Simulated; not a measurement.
# GdVO₄: crystal structure

GdVO₄, tetragonal, space group I4₁/amd (No. 141), a = 7.140 Å and c = 6.268 Å. Cell and atoms were relaxed with PBEsol with D3(BJ) dispersion.

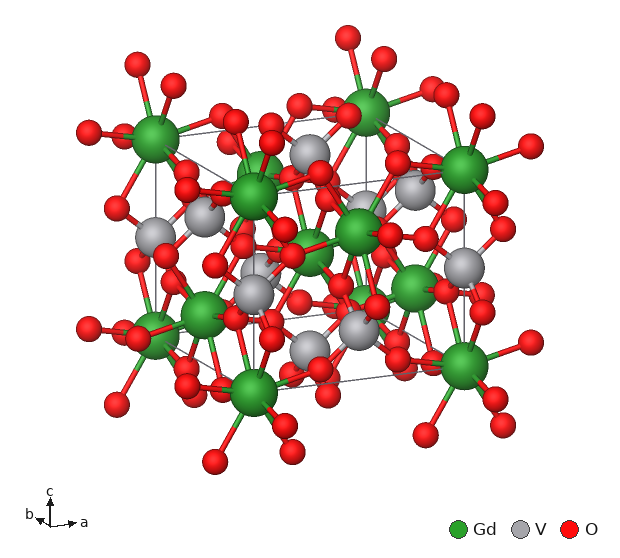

The frame is the conventional cell. Atoms beyond the cell are drawn where they complete the neighbours of those inside.

## Exercises

1. How many O atoms surround each Gd, and how far away?
2. How many O atoms surround each V, and how are they arranged?
3. And seen from O: to which atoms is it bound?

## Answers

1. Eight O, four at 2.31 Å and four at 2.43 Å.
2. Four O, at the corners of a distorted tetrahedron, 1.70 Å away.
3. To two Gd and one V.

The run (cell relaxation, PBEsol+D3(BJ), spin-polarised, GdVO4, 12 atoms, k-mesh 4×4×4, cutoff 420 eV) took 99 s on 4 threads of Arm Neoverse V1, shared host.
